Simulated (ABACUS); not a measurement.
V: band-structure run

System: V (1 atom in the cell).
Method: Kohn-Sham DFT of a periodic cell, rPW86PBE, unnamed-code NC PBE, spin-polarised (ABACUS 3.10.1).

The structure derives from an entry of the Crystallography Open Database. It belongs to a series of runs on one base structure; here: bands on the converged density.

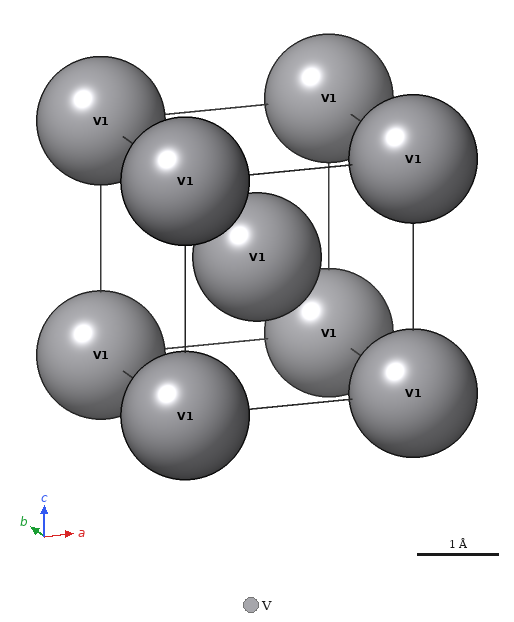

Figure 1. The input geometry (spheres-only view of the cell 2 times as large as that of the calculation, set on its symmetry axes, seen slightly off an axis; atoms are numbered from 1 in the order of the input).

The input:
```
INPUT_PARAMETERS
suffix              V
calculation         nscf
basis_type          pw
pseudo_dir          ./
symmetry            -1
dft_functional      GGA_X_RPW86+GGA_C_PBE
ecutwfc             84.0
pseudo_rcut         10
nspin               2
nbands              18
ks_solver           dav
smearing_method     fd
smearing_sigma      0.00367493
scf_thr             1e-08
scf_nmax            100
mixing_type         broyden
mixing_beta         0.4
init_chg            file
pw_diag_thr         1e-07
out_band            1
kpar                4
```

File STRU:
```
ATOMIC_SPECIES
V 50.9415 V.upf

LATTICE_CONSTANT
1.8897261246

LATTICE_VECTORS
-1.5143500000 1.5143500000 1.5143500000
1.5143500000 -1.5143500000 1.5143500000
1.5143500000 1.5143500000 -1.5143500000

ATOMIC_POSITIONS
Cartesian

V
0.0
1
0.0000000000 0.0000000000 0.0000000000 1 1 1 mag 2
```

File KPT:
```
K_POINTS
8
Line
0.00000000 0.00000000 0.00000000 10 // G
0.50000000 -0.50000000 0.50000000 10 // H
0.00000000 0.00000000 0.50000000 10 // N
0.00000000 0.00000000 0.00000000 10 // G
0.25000000 0.25000000 0.25000000 10 // P
0.50000000 -0.50000000 0.50000000 1 // H
0.25000000 0.25000000 0.25000000 10 // P
0.00000000 0.00000000 0.50000000 1 // N
```

Machine: 4 threads of Intel Xeon (Sapphire Rapids), 16 GiB of memory available, shared host.

Launched with:
```bash
OMP_NUM_THREADS=1 mpirun -np 4 abacus > log
```

The program's output:
```
ABACUS v3.10.1

               Atomic-orbital Based Ab-initio Computation at UStc

 ------------------------------------------------------------------------------------

 READING GENERAL INFORMATION
                           global_out_dir = OUT.V/
                           global_in_card = INPUT
                               pseudo_dir = ./
                              orbital_dir =
                                    DSIZE = 4
                                    GSIZE = 1

 READING UNITCELL INFORMATION
                                    ntype = 1
                  lattice constant (Bohr) = 1.88973
              lattice constant (Angstrom) = 1

 READING ATOM TYPE 1
                               atom label = V
                      L=0, number of zeta = 1
                      L=1, number of zeta = 1
                      L=2, number of zeta = 1
             number of atom for this type = 1
               magnetization of element 1 = 2

                        TOTAL ATOM NUMBER = 1
CARTESIAN COORDINATES ( UNIT =       1.889726124600 Bohr ).
    atom                   x                   y                   z     mag                  vx                  vy                  vz
tauc_V1            0.0000000000        0.0000000000        0.0000000000  2.0000        0.0000000000        0.0000000000        0.0000000000

                          Volume (Bohr^3) = 93.7423
                             Volume (A^3) = 13.8912

 Lattice vectors: (Cartesian coordinate: in unit of a_0)
             -1.51435            +1.51435            +1.51435
             +1.51435            -1.51435            +1.51435
             +1.51435            +1.51435            -1.51435
 Reciprocal vectors: (Cartesian coordinate: in unit of 2 pi/a_0)
                   +0           +0.330175           +0.330175
            +0.330175                  +0           +0.330175
            +0.330175           +0.330175                  +0
 The esolver type has been set to : ksdft_pw

                PAO radial cut off (Bohr) = 10

 Read in pseudopotential file is V.upf
                     pseudopotential type = NC
          exchange-correlation functional = PBE
                 nonlocal core correction = 1
                        valence electrons = 13
                                     lmax = 2
                           number of zeta = 4
                     number of projectors = 6
                           L of projector = 0
                           L of projector = 0
                           L of projector = 1
                           L of projector = 1
                           L of projector = 2
                           L of projector = 2
 XC functional updated to : GGA_X_RPW86+GGA_C_PBE
          exchange-correlation functional = GGA_X_RPW86+GGA_C_PBE
     initial pseudo atomic orbital number = 10
 The readin total magnetization is 2

 SETUP THE ELECTRONS NUMBER
             electron number of element V = 13
       total electron number of element V = 13
            AUTOSET number of electrons:  = 13
                           occupied bands = 7
                                   NBANDS = 18
                                   NLOCAL = 9

%%%%%%%%%%%%%%%%%%%%%%%%%%%%%%%%%%%%%%%%%%%%%%%%%%%%%%%%%%%%%%%%%%%%%%%%%%%%%%%%%%%%%%%%%%%%%%%%%%%%%%%%%%
 Warning: the number of valence electrons in pseudopotential > 5 for V: [Ar] 3d3 4s2
 Pseudopotentials with additional electrons can yield (more) accurate outcomes, but may be less efficient.
 If you're confident that your chosen pseudopotential is appropriate, you can safely ignore this warning.
%%%%%%%%%%%%%%%%%%%%%%%%%%%%%%%%%%%%%%%%%%%%%%%%%%%%%%%%%%%%%%%%%%%%%%%%%%%%%%%%%%%%%%%%%%%%%%%%%%%%%%%%%%

 SETUP THE PLANE WAVE BASIS
 energy cutoff for charge/potential (unit:Ry) = 336
            fft grid for charge/potential = [ 30, 30, 30 ]
                        fft grid division = [ 1, 1, 1 ]
        big fft grid for charge/potential = [ 30, 30, 30 ]
                                     nbxx = 27000
                                     nrxx = 27000

 SETUP PLANE WAVES FOR CHARGE/POTENTIAL
                    number of plane waves = 9861
                         number of sticks = 623

 PARALLEL PW FOR CHARGE/POTENTIAL
     PROC   COLUMNS(POT)             PW
        1            623           9861
 --------------- sum -------------------
        1            623           9861
                            number of |g| = 130
                                  max |g| = 30.3063
                                  min |g| = 0

----------- Double Check Mixing Parameters Begin ------------
mixing_type: broyden
mixing_beta: 0.4
mixing_gg0: 1
mixing_gg0_min: 0.1
mixing_beta_mag: 1.6
mixing_gg0_mag: 0
mixing_ndim: 8
----------- Double Check Mixing Parameters End ------------

 SETUP K-POINTS
                                    nspin = 2
                                   nkstot = 62
K-POINTS DIRECT COORDINATES
 KPOINTS    DIRECT_X    DIRECT_Y    DIRECT_Z  WEIGHT
       1  0.00000000  0.00000000  0.00000000  1.0000
       2  0.05000000 -0.05000000  0.05000000  1.0000
       3  0.10000000 -0.10000000  0.10000000  1.0000
       4  0.15000000 -0.15000000  0.15000000  1.0000
       5  0.20000000 -0.20000000  0.20000000  1.0000
       6  0.25000000 -0.25000000  0.25000000  1.0000
       7  0.30000000 -0.30000000  0.30000000  1.0000
       8  0.35000000 -0.35000000  0.35000000  1.0000
       9  0.40000000 -0.40000000  0.40000000  1.0000
      10  0.45000000 -0.45000000  0.45000000  1.0000
      11  0.50000000 -0.50000000  0.50000000  1.0000
      12  0.45000000 -0.45000000  0.50000000  1.0000
      13  0.40000000 -0.40000000  0.50000000  1.0000
      14  0.35000000 -0.35000000  0.50000000  1.0000
      15  0.30000000 -0.30000000  0.50000000  1.0000
      16  0.25000000 -0.25000000  0.50000000  1.0000
      17  0.20000000 -0.20000000  0.50000000  1.0000
      18  0.15000000 -0.15000000  0.50000000  1.0000
      19  0.10000000 -0.10000000  0.50000000  1.0000
      20  0.05000000 -0.05000000  0.50000000  1.0000
      21  0.00000000  0.00000000  0.50000000  1.0000
      22  0.00000000  0.00000000  0.45000000  1.0000
      23  0.00000000  0.00000000  0.40000000  1.0000
      24  0.00000000  0.00000000  0.35000000  1.0000
      25  0.00000000  0.00000000  0.30000000  1.0000
      26  0.00000000  0.00000000  0.25000000  1.0000
      27  0.00000000  0.00000000  0.20000000  1.0000
      28  0.00000000  0.00000000  0.15000000  1.0000
      29  0.00000000  0.00000000  0.10000000  1.0000
      30  0.00000000  0.00000000  0.05000000  1.0000
[... 32 further k points ...]

           k-point number in this process = 16
       minimum distributed K point number = 15
                             nks(nspin=2) = 32
                          nkstot(nspin=2) = 124

[... K-POINTS CARTESIAN COORDINATES: 32 rows ...]

[... K-POINTS DIRECT COORDINATES: 32 rows ...]

 SETUP PLANE WAVES FOR WAVE FUNCTIONS
     energy cutoff for wavefunc (unit:Ry) = 84
              fft grid for wave functions = [ 30, 30, 30 ]
                    number of plane waves = 1721
                         number of sticks = 197

 PARALLEL PW FOR WAVE FUNCTIONS
     PROC   COLUMNS(POT)             PW
        1            197           1721
 --------------- sum -------------------
        1            197           1721

 SETUP NONLOCAL PSEUDOPOTENTIALS IN PLANE WAVE BASIS
 V non-local projectors:
 projector 1 L=0
 projector 2 L=0
 projector 3 L=1
 projector 4 L=1
 projector 5 L=2
 projector 6 L=2
      TOTAL NUMBER OF NONLOCAL PROJECTORS = 18

 Init Non-Local PseudoPotential table :
 Init Non-Local-Pseudopotential done.

                                     npwx = 1264

 Make real space PAO into reciprocal space.
       max mesh points in Pseudopotential = 1001
     dq(describe PAO in reciprocal space) = 0.01
                                    max q = 1104

 number of pseudo atomic orbitals for V is 4
WARNING: norm of atomic wavefunction # 3 of atomic type V is 0.999996, renormalized
WARNING: norm of atomic wavefunction # 4 of atomic type V is 0.999746, renormalized

 -------------------------------------------
 NONSELF-CONSISTENT
 -------------------------------------------
                                 init_chg = file
 try to read charge from file
 Read in the charge density: OUT.V//V-CHARGE-DENSITY.restart

 PW ALGORITHM --------------- ION=   1  ELEC=   1--------------------------------
 k(1/124) Iter steps (avg)=11 threshold=1e-07
 k(2/124) Iter steps (avg)=11 threshold=1e-07
 k(3/124) Iter steps (avg)=11 threshold=1e-07
 k(4/124) Iter steps (avg)=17 threshold=1e-07
 k(5/124) Iter steps (avg)=17 threshold=1e-07
 k(6/124) Iter steps (avg)=11 threshold=1e-07
 k(7/124) Iter steps (avg)=10 threshold=1e-07
 k(8/124) Iter steps (avg)=14 threshold=1e-07
 k(9/124) Iter steps (avg)=15 threshold=1e-07
 k(10/124) Iter steps (avg)=20 threshold=1e-07
 k(11/124) Iter steps (avg)=21 threshold=1e-07
 k(12/124) Iter steps (avg)=20 threshold=1e-07
 k(13/124) Iter steps (avg)=16 threshold=1e-07
 k(14/124) Iter steps (avg)=16 threshold=1e-07
 k(15/124) Iter steps (avg)=18 threshold=1e-07
 k(16/124) Iter steps (avg)=17 threshold=1e-07
 k(17/124) Iter steps (avg)=12 threshold=1e-07
 k(18/124) Iter steps (avg)=11 threshold=1e-07
 k(19/124) Iter steps (avg)=12 threshold=1e-07
 k(20/124) Iter steps (avg)=20 threshold=1e-07
 k(21/124) Iter steps (avg)=17 threshold=1e-07
 k(22/124) Iter steps (avg)=11 threshold=1e-07
 k(23/124) Iter steps (avg)=10 threshold=1e-07
 k(24/124) Iter steps (avg)=11 threshold=1e-07
 k(25/124) Iter steps (avg)=15 threshold=1e-07
 k(26/124) Iter steps (avg)=20 threshold=1e-07
 k(27/124) Iter steps (avg)=20 threshold=1e-07
 k(28/124) Iter steps (avg)=21 threshold=1e-07
 k(29/124) Iter steps (avg)=17 threshold=1e-07
 k(30/124) Iter steps (avg)=16 threshold=1e-07
 k(31/124) Iter steps (avg)=18 threshold=1e-07
 k(32/124) Iter steps (avg)=19 threshold=1e-07
[... levels at 32 k points of this process ...]

          total magnetism (Bohr mag/cell) = 0.000614048
       absolute magnetism (Bohr mag/cell) = 0.000614171
                        nelec for spin up = 6.50031
                      nelec for spin down = 6.49969

 Density error is 0.00000000000
                          Error Threshold = 1.00000000000e-07
----------------------------------------------------------
     Energy           Rydberg                 eV
----------------------------------------------------------
 E_KohnSham     -153.8550204449      -2093.3049439577
 E_KS(sigma->0) -153.8540782916      -2093.2921253038
 E_Harris       -153.8550204449      -2093.3049439577
 E_band         -11.0969202297       -150.9813453749
 E_one_elec     -45.6299728511       -620.8276303598
 E_Hartree      29.3289874487        399.0413458727
 E_xc           -30.0934721854       -409.4426943257
 E_Ewald        -107.4586785505      -1462.0503278371
 E_entropy(-TS) -0.0018843067        -0.0256373078
 E_descf        0.0000000000         0.0000000000
 E_exx          0.0000000000         0.0000000000
 E_Fermi        1.2149696872         16.5305106437
----------------------------------------------------------

 charge density convergence is achieved
 final etot is -2093.3049440 eV
 EFERMI = 16.530510644 eV

 STATE ENERGY(eV) AND OCCUPATIONS    NSPIN == 2
SPIN UP :
 1/16 kpoint (Cartesian) = 0.0000 0.0000 0.0000 (1205 pws)
       1       -47.6613      0.0161290
       2       -21.0079      0.0161290
       3       -21.0079      0.0161290
       4       -21.0079      0.0161290
       5        9.66591      0.0161290
       6        16.5391     0.00737129
       7        16.5391     0.00737124
       8        16.5391     0.00737117
       9        18.4706    2.26889e-19
      10        18.4706    2.26889e-19
      11        36.5137        0.00000
      12        36.5137        0.00000
      13        36.5137        0.00000
      14        43.0176        0.00000
      15        43.0176        0.00000
      16        46.7560        0.00000
      17        46.7560        0.00000
      18        46.7560        0.00000

 2/16 kpoint (Cartesian) = 0.0000 0.033017 0.0000 (1229 pws)
       1       -47.6530      0.0161290
       2       -21.0366      0.0161290
       3       -21.0207      0.0161290
       4       -21.0207      0.0161290
       5        9.86204      0.0161290
       6        16.5268     0.00836169
       7        16.5268     0.00836169
       8        16.6081     0.00282022
       9        18.3186    4.75179e-18
      10        18.5278    7.24069e-20
      11        35.9902        0.00000
      12        36.6506        0.00000
      13        36.6506        0.00000
      14        41.8427        0.00000
      15        44.0382        0.00000
      16        45.2088        0.00000
      17        45.2088        0.00000
      18        46.7433        0.00000

 3/16 kpoint (Cartesian) = 0.0000 0.066035 0.0000 (1229 pws)
       1       -47.6289      0.0161290
       2       -21.1151      0.0161290
       3       -21.0581      0.0161290
       4       -21.0581      0.0161290
       5        10.4282      0.0161290
       6        16.5102     0.00967933
       7        16.5102     0.00967933
       8        16.8103    5.97076e-05
       9        17.8846    2.79196e-14
      10        18.6851    3.10931e-21
      11        35.0030        0.00000
      12        36.8458        0.00000
      13        36.8458        0.00000
      14        39.6162        0.00000
      15        43.7258        0.00000
      16        43.7258        0.00000
      17        46.4906        0.00000
      18        46.7141        0.00000

 4/16 kpoint (Cartesian) = 0.0000 0.099052 0.0000 (1217 pws)
       1       -47.5925      0.0161290
       2       -21.2241      0.0161290
       3       -21.1172      0.0161290
       4       -21.1172      0.0161290
       5        11.2938      0.0161290
       6        16.5397     0.00732230
       7        16.5397     0.00732230
       8        17.1314    9.74122e-08
       9        17.2315    1.31511e-08
      10        18.9094    3.50678e-23
      11        34.1178        0.00000
      12        36.4587        0.00000
      13        36.4587        0.00000
      14        37.3949        0.00000
      15        43.3218        0.00000
      16        43.3218        0.00000
      17        46.6923        0.00000
      18        49.7347        0.00000

 5/16 kpoint (Cartesian) = 0.0000 0.13207 0.0000 (1216 pws)
       1       -47.5482      0.0161290
       2       -21.3393      0.0161290
       3       -21.1929      0.0161290
       4       -21.1929      0.0161290
       5        12.3238      0.0161290
       6        16.4480      0.0135313
       7        16.6737    0.000870973
       8        16.6737    0.000870973
       9        17.5473    2.37833e-11
      10        19.1855    1.40207e-25
      11        33.4742        0.00000
      12        35.1496        0.00000
      13        35.1496        0.00000
      14        35.5850        0.00000
      15        44.2893        0.00000
      16        44.2893        0.00000
      17        46.7130        0.00000
      18        51.3032        0.00000

 6/16 kpoint (Cartesian) = 0.0000 0.16509 0.0000 (1208 pws)
       1       -47.5013      0.0161290
       2       -21.4390      0.0161290
       3       -21.2784      0.0161290
       4       -21.2784      0.0161290
       5        13.2815      0.0161290
       6        15.6289      0.0161290
       7        16.9585    3.09372e-06
       8        16.9585    3.09372e-06
       9        18.0239    1.72204e-15
      10        19.6060    3.11974e-29
      11        33.0572        0.00000
      12        33.3376        0.00000
      13        33.3376        0.00000
      14        34.3788        0.00000
      15        46.1423        0.00000
      16        46.1423        0.00000
      17        46.8152        0.00000
      18        49.3442        0.00000

[... levels at 26 further k points ...]

 --------------------------------------------
 !FINAL_ETOT_IS -2093.304943957684 eV
 --------------------------------------------

 Output bands in file: OUT.V/BANDS_1.dat

 Output bands in file: OUT.V/BANDS_2.dat
```

Standard output:
```
ABACUS v3.10.1

               Atomic-orbital Based Ab-initio Computation at UStc

 dft_functional readin is: GGA_X_RPW86+GGA_C_PBE
 dft_functional in pseudopot file is: PBE
 Please make sure this is what you need

%%%%%%%%%%%%%%%%%%%%%%%%%%%%%%%%%%%%%%%%%%%%%%%%%%%%%%%%%%%%%%%%%%%%%%%%%%%%%%%%%%%%%%%%%%%%%%%%%%%%%%%%%
 Warning: the number of valence electrons in pseudopotential > 5 for V: [Ar] 3d3 4s2
 Pseudopotentials with additional electrons can yield (more) accurate outcomes, but may be less efficient.
 If you're confident that your chosen pseudopotential is appropriate, you can safely ignore this warning.
%%%%%%%%%%%%%%%%%%%%%%%%%%%%%%%%%%%%%%%%%%%%%%%%%%%%%%%%%%%%%%%%%%%%%%%%%%%%%%%%%%%%%%%%%%%%%%%%%%%%%%%%%

 UNIFORM GRID DIM        : 30 * 30 * 30
 UNIFORM GRID DIM(BIG)   : 30 * 30 * 30
func,idGGA_X_RPW86 144
func,idGGA_C_PBE 130
 ---------------------------------------------------------
 ---------------------------------------------------------
 SPIN    KPOINTS         PROCESSORS  THREADS
 2       124             4           4
 ---------------------------------------------------------
 Use plane wave basis
 ---------------------------------------------------------
 ELEMENT NATOM       XC
 V       1
 ---------------------------------------------------------
 Initial plane wave basis and FFT box
 ---------------------------------------------------------
 -------------------------------------------
 NONSELF-CONSISTENT :
 -------------------------------------------
 START CHARGE      : file
 ITER      TMAG       AMAG        ETOT/eV          EDIFF/eV         DRHO     TIME/s
 DA1      6.14e-04   6.14e-04  -2.09330494e+03   0.00000000e+00   0.0000e+00   6.02
```

Results in brief:

```json
{"quantity": "outcome", "value": "converged"}
{"quantity": "space group (tolerance 0.01 Å)", "value": "Im-3m (229)"}
{"quantity": "electrons treated", "value": "13"}
{"quantity": "Fermi energy of the self-consistent step", "value": "16.155 eV"}
{"quantity": "net moment of the cell", "value": "0.00 μB"}
{"quantity": "integrated absolute moment", "value": "0.00 μB"}
{"quantity": "wall time", "value": "6.6 s (CPU time 26 s)"}
{"quantity": "peak memory", "value": "0.36 GiB"}
```
